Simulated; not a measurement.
# Density of states of ZnO

Zincite (ZnO) in the hexagonal space group P6₃mc; a = 3.289 Å and c = 5.299 Å. Calculated with the PBE+U functional (a plane-wave cutoff of 420 eV and 12 × 12 × 6 k-points); the density of states was taken on 18 × 18 × 10 k-points. An effective U acts on Zn d (6 eV). Zero is the top of the valence band. Much of the empty weight without a curve is what the projection leaves unassigned; the run counts them as Zn 4p, though other empty shells have a part in them.

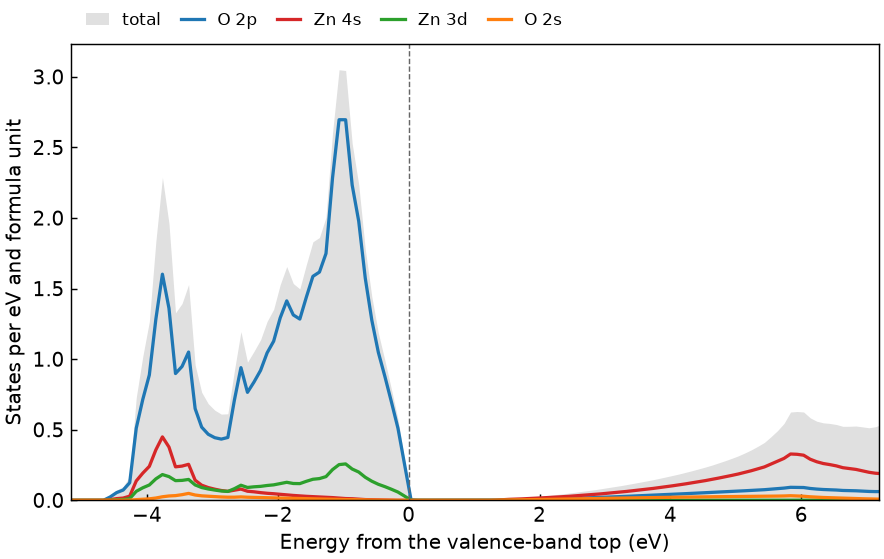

At the top of the valence band, within 1 eV of its edge, the states are mostly O 2p (88 %). A gap of 1.2 eV follows; the lowest empty states (up to 1.5 eV above the edge) are a mix of Zn 4s (56 %), O 2p (22 %) and O 2s (20 %). The highest peak of filled states in the plot, at about −1.1 eV, is mostly O 2p (88 %).

Cost of the run (SCF and DOS, PBE+U, ZnO, 4 atoms, k-mesh 12×12×6, cutoff 420 eV, dense mesh 18×18×10): 11 s of wall time on 4 threads of AMD EPYC 7R43 (Zen 3), shared host.
